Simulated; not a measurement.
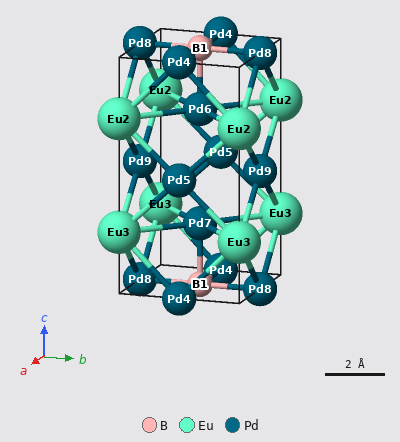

*The input geometry (ball-and-stick view of the cell of the calculation, seen slightly off an axis; atoms are numbered from 1 in the order of the input). An atom can appear more than once, as a periodic image.*

# Single-point calculation of Eu₂Pd₆B (part 1 of 2)

System: Eu₂Pd₆B (9 atoms in the cell).
Method: DFT PBEsol, scalar-relativistic, plane waves, PAW, spin-polarised.

The structure derives from a Materials Project entry. Figures and captions count atoms from 1; the log counts them from 0 in places.

Input:
```yaml
crystal:
  lattice:
    - [4.31904062, 0.0, 0.0]
    - [0.0, 4.31904062, 0.0]
    - [0.0, 0.0, 8.25887436]
  atoms:
    - { symbol: B, position: [0.5, 0.5, 0.0] }
    - { symbol: Eu, position: [0.0, 0.0, 0.74044887], spin: 7.0 }
    - { symbol: Eu, position: [0.0, 0.0, 0.25955113], spin: 7.0 }
    - { symbol: Pd, position: [0.0, 0.5, 0.0] }
    - { symbol: Pd, position: [0.0, 0.5, 0.5] }
    - { symbol: Pd, position: [0.5, 0.5, 0.74202345] }
    - { symbol: Pd, position: [0.5, 0.5, 0.25797655] }
    - { symbol: Pd, position: [0.5, 0.0, 0.0] }
    - { symbol: Pd, position: [0.5, 0.0, 0.5] }
basis:
  ecutwfc: 420
kpoints:
  mp_grid: { grid: [4, 4, 2] }
hamiltonian:
  xc: pbesol
scf:
  occupations: { method: gaussian, width: 0.1 }
  lower_state_search: "off"
output:
  forces: true
  stress: true
  eigenvalues: true
  populations: true
  hubbard: { sites: [{ species: Eu, l: f }] }
magnetization:
  spin_polarized: true
```

Run on 8 threads of Arm Neoverse V1, 24 GiB of memory available, shared host.

Run as:
```bash
dft run input.yaml --threads 8 --pin off --max-ram 14336MiB --backend cpu --events-out ev --progress --plain --runs-dir out
```

Output:
```
Eu: projections on atomic orbitals take those of the free atom [Kr 4d10] 4f7 5s2 5p6 5d0 6s2, of charge +0.00 (hamiltonian.pseudopotentials.projection_atoms); the dataset's partial waves leave at most 1.0e-3 of an orbital's norm unspanned inside its sphere
Engine: dft, aarch64-unknown-linux-gnu
Pseudopotentials: kind: paw
Pseudopotential: B, paw, valence charge 3, recommended cutoff 420 eV (normal), B.paw
Pseudopotential: Eu, paw, valence charge 17, recommended cutoff 420 eV (normal), Eu.paw
Pseudopotential: Pd, paw, valence charge 18, recommended cutoff 420 eV (normal), Pd.paw
Functional definition: PBEsol
  exchange = pbesol_x
  correlation = pbesol_c
Crystal: 9 atoms, lattice volume = 154.062 Å³
Basis set: ecut = 420 eV, 2995 PW (Γ), exchange–correlation on 60×60×120 points (8 copies of the dense FFT grid, shifted against one another)
Bands: 96, of which v1, the nominal top of the filled ones, is band 73 counted from 1 (72 counted from 0)
Symmetry: 16 space group operations
Space group: P4/mmm (ITA 123), of the structure as read, at distance tolerance 5.4e-5 Å
Magnetic group: BNS 123.339 (UNI 999), of the structure as read, at distance tolerance 5.4e-5 Å
k-points: 12 of 32
Non-local potential: B, projectors of the file, l = 0: 2, l = 1: 2, l = 2: 1
Non-local potential: Eu, projectors of the file, l = 0: 3, l = 1: 2, l = 2: 2, l = 3: 3
Non-local potential: Pd, projectors of the file, l = 0: 2, l = 1: 2, l = 2: 2, l = 3: 1
PAW form: soft (Blöchl's): semilocal exchange-correlation on the pseudo side does not see the compensation charge
PAW frozen core: B, regenerated for the run's functional, and the local potential with it (the file was generated under x = pbe(κ = 0.804, μ = 0.2195149727645171), c = pbe(β = 0.06672455060314922))
PAW frozen core: Eu, regenerated for the run's functional, and the local potential with it (the file was generated under x = pbe(κ = 0.804, μ = 0.2195149727645171), c = pbe(β = 0.06672455060314922))
PAW frozen core: Pd, regenerated for the run's functional, and the local potential with it (the file was generated under x = pbe(κ = 0.804, μ = 0.2195149727645171), c = pbe(β = 0.06672455060314922))
PAW one-centre angular grid: B, 110 points (default); XC on 64 Gauss nodes
PAW one-centre angular grid: Eu, 590 points (default); XC on 64 Gauss nodes
PAW one-centre angular grid: Pd, 590 points (default); XC on 64 Gauss nodes
Initial density: superposition of atomic densities (chi_scale 0.1, normalization cell)
Starting moments: Σ|m| = 14 μB on 2 of 9 sites
Initial wavefunctions: pseudopotential atomic-orbital guess
Functional: x = pbesol(κ = 0.804, μ = 0.12345679012345678), c = pbesol(β = 0.046)
SCF iter   1: F=—  HF=-58949.206292 eV  |F-HF|=—  |Δ(HF+E_count)|=         —  Δρ=2.90e-1 (↑2.88e-1 ↓2.90e-1)  dr2=6.95e2  dr2_m=6.18e0  M=8.819 μB ∫|m|=8.824 μB  β_m=0.30  ethr=3.10e-3  ⟨swp⟩=5.8  Hψ=8061  notcnv=0  defer=4
preconditioner: auto → Kerker (q_TF=auto, 2.701 Å⁻¹)  [metal: Δε(μ)=0.001 eV  Ē_g=7.446 eV  σ=0.100 eV  W_gap=0.01  n_scr=46 (ndim 8)  ℏωp=28.9 eV  f_vac=0.000  D(μ)=43.95/eV (n_scr^D=958)]
spin=Collinear: Kerker preconditioning applied to the charge; magnetization (m = ρ↑ − ρ↓) channel mixes plain (no charge-response kernel on spin).
SCF iter   2: F=—  HF=-59036.849968 eV  |F-HF|=—  |Δ(HF+E_count)|=    8.76e1  Δρ=5.55e-1 (↑5.55e-1 ↓2.40e-1)  dr2=9.49e2  dr2_m=4.05e1  M=2.156 μB ∫|m|=2.247 μB  β_m=0.30  ethr=3.10e-3  ⟨swp⟩=6.5  Hψ=6413  notcnv=0  defer=284
SCF iter   3: F=—  HF=-58923.763033 eV  |F-HF|=—  |Δ(HF+E_count)|=    1.13e2  Δρ=2.27e-1 (↑7.14e-2 ↓2.27e-1)  dr2=4.28e1  dr2_m=3.00e1  M=10.719 μB ∫|m|=10.976 μB  β_m=1.00  ethr=3.10e-3  ⟨swp⟩=4.0  Hψ=4807  notcnv=0  defer=231
SCF iter   4: F=—  HF=-58918.047541 eV  |F-HF|=—  |Δ(HF+E_count)|=    5.72e0  Δρ=1.63e-1 (↑1.63e-1 ↓6.12e-2)  dr2=2.25e1  dr2_m=1.70e1  M=13.992 μB ∫|m|=13.998 μB  β_m=1.00  ethr=3.10e-3  ⟨swp⟩=4.2  Hψ=5070  notcnv=0  defer=259
SCF iter   5: F=—  HF=-58916.820294 eV  |F-HF|=—  |Δ(HF+E_count)|=    1.23e0  Δρ=8.15e-2 (↑8.15e-2 ↓1.74e-2)  dr2=8.54e0  dr2_m=3.16e0  M=14.043 μB ∫|m|=14.269 μB  β_m=1.00  ethr=3.10e-3  ⟨swp⟩=2.6  Hψ=3967  notcnv=0  defer=228
SCF iter   6: F=—  HF=-58920.622112 eV  |F-HF|=—  |Δ(HF+E_count)|=    3.80e0  Δρ=1.34e-1 (↑1.34e-1 ↓1.62e-2)  dr2=3.13e1  dr2_m=6.29e0  M=11.031 μB ∫|m|=11.369 μB  β_m=0.30  ethr=3.10e-3  ⟨swp⟩=4.0  Hψ=5177  notcnv=0  defer=251
SCF iter   7: F=—  HF=-58923.739984 eV  |F-HF|=—  |Δ(HF+E_count)|=    3.12e0  Δρ=5.28e-2 (↑5.28e-2 ↓1.15e-2)  dr2=3.17e0  dr2_m=1.41e0  M=13.813 μB ∫|m|=14.064 μB  β_m=1.00  ethr=3.10e-3  ⟨swp⟩=3.5  Hψ=4898  notcnv=0  defer=223
SCF iter   8: F=—  HF=-58925.635776 eV  |F-HF|=—  |Δ(HF+E_count)|=    1.90e0  Δρ=4.82e-2 (↑4.82e-2 ↓7.29e-3)  dr2=4.76e0  dr2_m=6.92e-1  M=13.913 μB ∫|m|=14.217 μB  β_m=1.00  ethr=2.19e-3  ⟨swp⟩=2.1  Hψ=2602  notcnv=0  defer=236
SCF iter   9: F=—  HF=-58926.590938 eV  |F-HF|=—  |Δ(HF+E_count)|=   9.55e-1  Δρ=3.30e-2 (↑3.30e-2 ↓6.88e-3)  dr2=2.53e0  dr2_m=3.15e-1  M=13.812 μB ∫|m|=14.075 μB  β_m=1.00  ethr=2.19e-3  ⟨swp⟩=3.0  Hψ=3662  notcnv=0  defer=237
SCF iter  10: F=—  HF=-58927.063558 eV  |F-HF|=—  |Δ(HF+E_count)|=   4.73e-1  Δρ=3.39e-2 (↑3.39e-2 ↓6.05e-3)  dr2=2.54e0  dr2_m=3.37e-1  M=13.813 μB ∫|m|=14.084 μB  β_m=1.00  ethr=1.74e-3  ⟨swp⟩=2.0  Hψ=2699  notcnv=0  defer=250
SCF iter  11: F=—  HF=-58927.091580 eV  |F-HF|=—  |Δ(HF+E_count)|=   2.80e-2  Δρ=2.52e-2 (↑2.52e-2 ↓5.19e-3)  dr2=1.50e0  dr2_m=1.87e-1  M=13.776 μB ∫|m|=14.001 μB  β_m=1.00  ethr=1.74e-3  ⟨swp⟩=2.6  Hψ=2385  notcnv=0  defer=254
SCF iter  12: F=—  HF=-58927.156696 eV  |F-HF|=—  |Δ(HF+E_count)|=   6.51e-2  Δρ=2.84e-2 (↑2.84e-2 ↓4.73e-3)  dr2=1.78e0  dr2_m=2.42e-1  M=13.800 μB ∫|m|=14.036 μB  β_m=1.00  ethr=1.03e-3  ⟨swp⟩=1.2  Hψ=2563  notcnv=0  defer=251
SCF iter  13: F=—  HF=-58927.024187 eV  |F-HF|=—  |Δ(HF+E_count)|=   1.33e-1  Δρ=3.78e-3 (↑3.78e-3 ↓3.24e-3)  dr2=8.93e-2  dr2_m=6.98e-3  M=13.502 μB ∫|m|=13.721 μB  β_m=0.30  ethr=1.03e-3  ⟨swp⟩=3.0  Hψ=3036  notcnv=0  defer=250
SCF iter  14: F=—  HF=-58927.124474 eV  |F-HF|=—  |Δ(HF+E_count)|=   1.00e-1  Δρ=2.70e-2 (↑2.70e-2 ↓3.79e-3)  dr2=1.51e0  dr2_m=2.25e-1  M=13.788 μB ∫|m|=14.017 μB  β_m=1.00  ethr=6.16e-5  ⟨swp⟩=2.8  Hψ=4146  notcnv=0  defer=252
SCF iter  15: F=—  HF=-58927.124635 eV  |F-HF|=—  |Δ(HF+E_count)|=   1.61e-4  Δρ=4.69e-2 (↑4.69e-2 ↓5.19e-3)  dr2=3.80e0  dr2_m=7.93e-1  M=12.662 μB ∫|m|=12.896 μB  β_m=0.30  ethr=6.16e-5  ⟨swp⟩=3.6  Hψ=4556  notcnv=0  defer=265
SCF iter  16: F=—  HF=-58927.050979 eV  |F-HF|=—  |Δ(HF+E_count)|=   7.37e-2  Δρ=2.08e-2 (↑2.08e-2 ↓4.02e-3)  dr2=5.77e-1  dr2_m=2.04e-1  M=13.657 μB ∫|m|=13.889 μB  β_m=1.00  ethr=6.16e-5  ⟨swp⟩=3.5  Hψ=4498  notcnv=0  defer=263
SCF iter  17: F=—  HF=-58927.019519 eV  |F-HF|=—  |Δ(HF+E_count)|=   3.15e-2  Δρ=5.99e-3 (↑5.99e-3 ↓1.29e-3)  dr2=4.34e-2  dr2_m=1.64e-2  M=13.378 μB ∫|m|=13.577 μB  β_m=0.30  ethr=6.16e-5  ⟨swp⟩=2.6  Hψ=3288  notcnv=0  defer=263
Mixer restart at iter 17: flushing history
spin-set hold released at iteration 17 (site moments' squared step at or under half its running peak, from the soft ceiling on): the magnetisation degrees of freedom join the quasi-Newton model from the next iteration; the mixer history was flushed
SCF iter  18: F=—  HF=-58927.024956 eV  |F-HF|=—  |Δ(HF+E_count)|=   5.44e-3  Δρ=7.36e-3 (↑7.36e-3 ↓1.29e-3)  dr2=1.05e-1  dr2_m=1.80e-2  M=13.536 μB ∫|m|=13.761 μB  β_m=0.16  ethr=2.99e-5  ⟨swp⟩=2.5  Hψ=3271  notcnv=0  defer=263
SCF iter  19: F=—  HF=-58927.018372 eV  |F-HF|=—  |Δ(HF+E_count)|=   6.58e-3  Δρ=1.01e-3 (↑1.01e-3 ↓1.01e-3)  dr2=3.34e-3  dr2_m=9.64e-4  M=13.454 μB ∫|m|=13.665 μB  β_m=0.39  ethr=2.99e-5  ⟨swp⟩=2.2  Hψ=2543  notcnv=0  defer=265
SCF iter  20: F=—  HF=-58927.018698 eV  |F-HF|=—  |Δ(HF+E_count)|=   3.26e-4  Δρ=5.01e-4 (↑5.01e-4 ↓2.51e-4)  dr2=3.37e-4  dr2_m=1.28e-4  M=13.438 μB ∫|m|=13.644 μB  β_m=0.42  ethr=2.31e-6  ⟨swp⟩=2.2  Hψ=3030  notcnv=0  defer=265
SCF iter  21: F=—  HF=-58927.018712 eV  |F-HF|=—  |Δ(HF+E_count)|=   1.46e-5  Δρ=1.55e-4 (↑1.55e-4 ↓1.01e-4)  dr2=4.03e-5  dr2_m=1.03e-5  M=13.444 μB ∫|m|=13.649 μB  β_m=0.54  ethr=2.32e-7  ⟨swp⟩=2.1  Hψ=2904  notcnv=0  defer=265
SCF iter  22: F=—  HF=-58927.018752 eV  |F-HF|=—  |Δ(HF+E_count)|=   4.00e-5  Δρ=2.55e-4 (↑2.55e-4 ↓4.90e-5)  dr2=1.34e-4  dr2_m=2.17e-5  M=13.446 μB ∫|m|=13.652 μB  β_m=0.54  ethr=2.78e-8  ⟨swp⟩=2.0  Hψ=3665  notcnv=0  defer=265
SCF iter  23: F=—  HF=-58927.018754 eV  |F-HF|=—  |Δ(HF+E_count)|=   1.61e-6  Δρ=1.91e-4 (↑1.91e-4 ↓2.61e-5)  dr2=7.43e-5  dr2_m=1.18e-5  M=13.446 μB ∫|m|=13.652 μB  β_m=0.51  ethr=2.78e-8  ⟨swp⟩=1.1  Hψ=2057  notcnv=0  defer=264
SCF iter  24: F=—  HF=-58927.018751 eV  |F-HF|=—  |Δ(HF+E_count)|=   3.17e-6  Δρ=2.03e-5 (↑1.89e-5 ↓2.03e-5)  dr2=4.25e-6  dr2_m=9.47e-8  M=13.444 μB ∫|m|=13.649 μB  β_m=0.57  ethr=2.78e-8  ⟨swp⟩=1.4  Hψ=2065  notcnv=0  defer=264
SCF iter  25: F=—  HF=-58927.018751 eV  |F-HF|=—  |Δ(HF+E_count)|=   7.37e-8  Δρ=2.16e-5 (↑2.16e-5 ↓6.24e-6)  dr2=8.13e-7  dr2_m=1.85e-7  M=13.444 μB ∫|m|=13.649 μB  β_m=0.78  ethr=2.93e-9  ⟨swp⟩=2.0  Hψ=2353  notcnv=0  defer=264
SCF iter  26: F=—  HF=-58927.018751 eV  |F-HF|=—  |Δ(HF+E_count)|=   9.62e-8  Δρ=1.57e-5 (↑1.57e-5 ↓5.50e-6)  dr2=7.11e-7  dr2_m=6.65e-8  M=13.444 μB ∫|m|=13.649 μB  β_m=0.73  ethr=5.61e-10  ⟨swp⟩=2.0  Hψ=3341  notcnv=0  defer=264
iter 27 met the thresholds in force, and the SCF goes on: an eigenvalue changes by 0.80 meV, over its tolerance of 0.50 meV (output.eigenvalues, Limitations)
SCF iter  27: F=-58927.018751 eV  HF=-58927.018751 eV  |F-HF|=5.22e-8  |Δ(HF+E_count)|=   5.83e-8  Δρ=2.15e-6 (↑2.15e-6 ↓1.76e-6)  dr2=5.24e-8  dr2_m=3.07e-10  M=13.444 μB ∫|m|=13.649 μB  β_m=0.62  ethr=6.90e-11  ⟨swp⟩=11.0  Hψ=11541  notcnv=0
iter 28 met the thresholds in force, and the SCF goes on: an eigenvalue changes by 0.73 meV, over its tolerance of 0.50 meV (output.eigenvalues, Limitations)
SCF iter  28: F=-58927.018751 eV  HF=-58927.018751 eV  |F-HF|=4.39e-8  |Δ(HF+E_count)|=   2.34e-9  Δρ=5.05e-6 (↑5.05e-6 ↓8.48e-7)  dr2=4.85e-8  dr2_m=9.52e-9  M=13.444 μB ∫|m|=13.649 μB  β_m=1.00  ethr=3.62e-11  ⟨swp⟩=2.5  Hψ=6376  notcnv=0
Mixer restart at iter 28: flushing history
SCF iter  29: F=-58927.018736 eV  HF=-58927.018752 eV  |F-HF|=1.60e-5  |Δ(HF+E_count)|=   7.77e-7  Δρ=8.17e-5 (↑8.17e-5 ↓1.12e-5)  dr2=1.53e-5  dr2_m=2.22e-6  M=13.443 μB ∫|m|=13.648 μB  β_m=1.00  ethr=3.34e-11  ⟨swp⟩=3.0  Hψ=3914  notcnv=0  κ⁻¹=1.0e0(r=1)
SCF iter  30: F=-58927.018751 eV  HF=-58927.018751 eV  |F-HF|=9.41e-8  |Δ(HF+E_count)|=   7.72e-7  Δρ=6.36e-6 (↑6.36e-6 ↓9.73e-7)  dr2=9.73e-8  dr2_m=1.34e-8  M=13.444 μB ∫|m|=13.649 μB  ethr=3.34e-11  ⟨swp⟩=3.1  Hψ=8309  notcnv=0
SCF 1 converged in 30 iterations: F = -58927.018751 eV  dr2 = 9.73e-8
  greatest PAW one-centre occupation: 1.001 electrons in one spin orbital (limit 2), on the Eu atom at site 2 (counted from 0), in its partial waves of l = 0
```

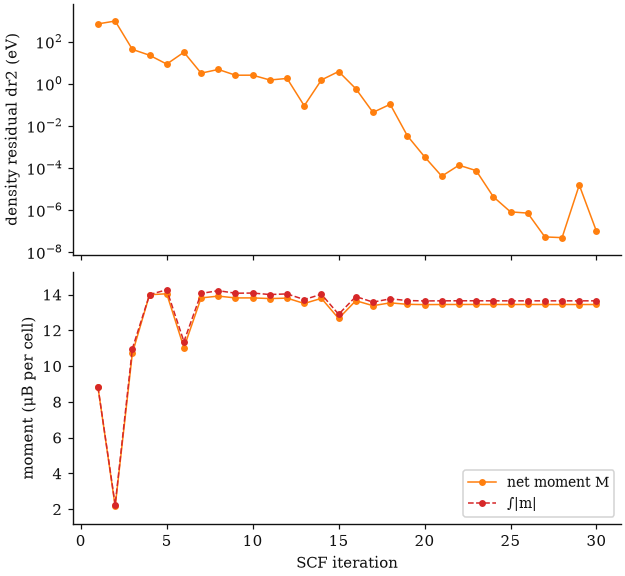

*Convergence of the self-consistent field: density residual dr2 and magnetic moment against the SCF iteration.*

The residual falls unevenly and jumps up by a factor of two or more 6 times on the way down. The net moment goes from 8.8 to 13.4 μB per cell, with excursions between 2.2 and 14.0 on the way.

```
SCF converged after 30 iterations
an eigenvalue changed by more than its tolerance at an iteration that met the thresholds in force, so the SCF went on 2 times, its first undamped step at iteration 28: the last check found none over its tolerance
Magnetization: 13.4439 μB (79.2219 up, 65.7781 down)
Absolute magnetization: 13.6526 μB (∫|ρ↑−ρ↓|, with the PAW one-centre terms)
Spin contamination: 0.1005 ħ² per cell (⟨S²⟩ above its minimum at these occupations)
Per-site moments (μB) at R_I (Å): [(-0.003255434406570062, 0.8788708146389564), (6.541092271153849, 1.2101850585125282), (6.54109227115385, 1.2101850585125282), (0.01339290109553498, 0.890802127875), (-0.02193044214922323, 1.2101850585125282), (-0.010444373819610879, 0.8788708146389564), (-0.010444373819611249, 0.8788708146389567), (0.013392901095535334, 0.890802127875), (-0.021930442149223798, 1.2101850585125282)]
Free energy (F): -58927.018751 eV
Harris-Foulkes:  -58927.018751 eV  (|F-HF|=9.41e-8)
Internal energy: -58926.959948 eV  (E = F + TS)
E sigma→0 (E₀):  -58926.989350 eV
Entropy (-TS):   -0.058802 eV (-6.534 meV/atom)
Fermi energy:    17.047682 eV
```

Run time: the PBEsol single point behind this (9 atoms in its input) took 11 s of wall time on 8 threads of Arm Neoverse V1. The machine was shared with other jobs. The program was a development build.
